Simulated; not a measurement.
# Spectral function of bilayer YCl

Two sheets of YCl, cut from the crystal (space group R3̄m), with relaxed atoms (a = 3.556 Å in the plane). On the left, the states along lines of the zone; on the right, cuts at fixed wave vector, each scaled to its own maximum. Calculated with the LDA functional (a plane-wave cutoff of 420 eV and 12 × 12 × 1 k-points). Zero is the Fermi level.

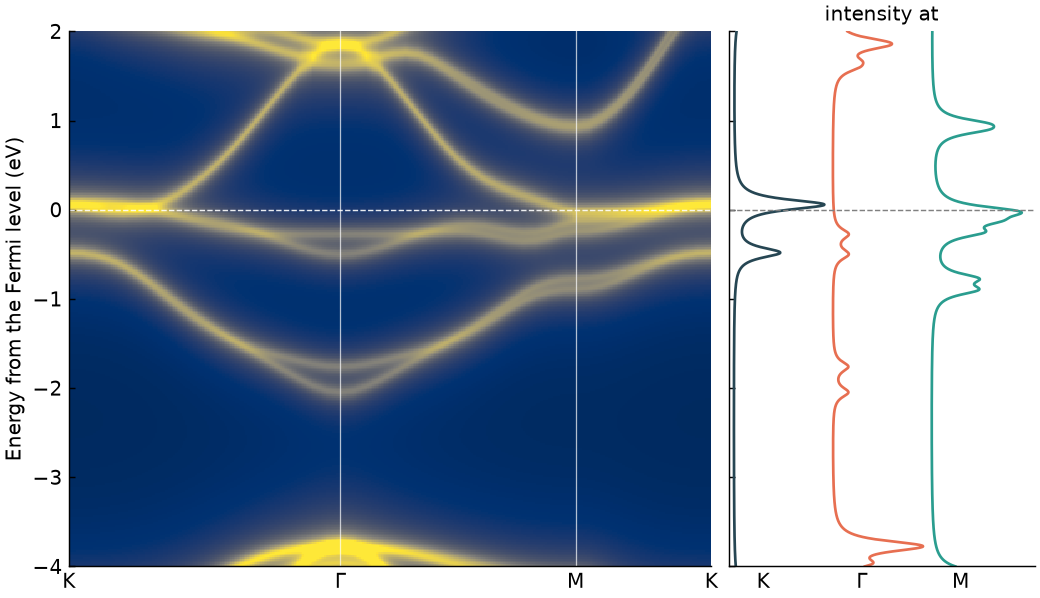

Bands cross the Fermi level on this path, so the sheet is a metal in this calculation. The curve at M has its uppermost filled peaks at −0.03, −0.24, −0.78 and −0.89 eV.

For this picture levels are drawn 140 meV wide (full width at half height), and joined by number between the computed points, so a crossing can look like a narrow gap; bright means much weight. Intensities here are pure spectral weight; light polarisation and matrix elements would change them. Photoemission itself sees only the part below zero. Whether YCl takes this crystal structure at room conditions isn't tested here. The run leaves spins out, which could split the bands at the Fermi level. Spin–orbit coupling is left out.

Run time: 17 s on 4 threads of Arm Neoverse V1, shared host (SCF, states at listed k-points, fields at the nuclei and DOS, LDA, YCl, 8 atoms, k-mesh 12×12×1, cutoff 420 eV).
